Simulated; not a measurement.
Si4Sn (5 atoms in the cell), run with an electronic-structure code.

```
crystal:
  lattice:
    - [1.31790599, 0.76089338, 5.44318041]
    - [-1.31790599, 0.76089338, 5.44318041]
    - [0.0, -1.52178676, 5.44318041]
  atoms:
    - { symbol: Si, position: [0.4172450956, 0.4172450956, 0.4172450956] }
    - { symbol: Si, position: [0.7961143887, 0.7961143887, 0.7961143887] }
    - { symbol: Si, position: [0.2038856113, 0.2038856113, 0.2038856113] }
    - { symbol: Si, position: [0.5827549044, 0.5827549044, 0.5827549044] }
    - { symbol: Sn, position: [0.0, 0.0, 0.0] }
basis:
  ecutwfc: 420
kpoints:
  mp_grid: { grid: [12, 12, 12] }
hamiltonian:
  xc: pbe
scf:
  occupations: { method: gaussian, width: 0.1 }
  max_iter: 60
output:
  forces: true
  eigenvalues: true
  stress: true
```

Launched with:
```bash
dft run input.yaml --threads 1 --pin off --max-ram 2560MiB --backend cpu --events-out ev --progress --plain --runs-dir out
```

How does the iteration go?

The run converged; it took 8 iterations. The residual falls at every step. The input holds a fault (a lattice far too small). The SCF closed all the same, which doesn't make the results meaningful for the real system.

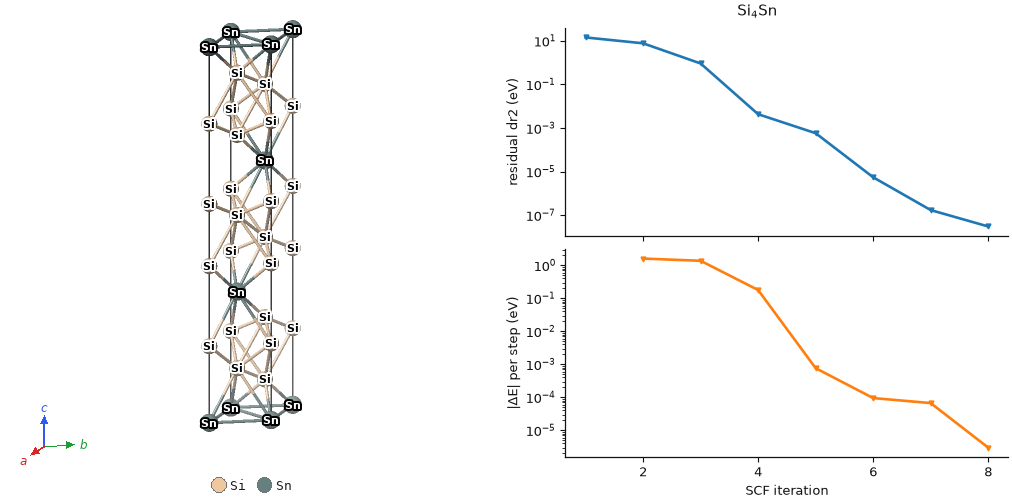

Beside the plot: the structure in its conventional cell.

SCF iterations of a calculation: density residual dr2, step-to-step change of the Harris–Foulkes energy. The starting density is a sum of atomic densities corrected by a trained network.

Timing: the run behind this (5 atoms in its input) took 16 s of wall time on one thread of Intel Xeon at 2.7 GHz, with a peak memory of 0.41 GiB. The host was shared, so the time is rough. The program was a development build.
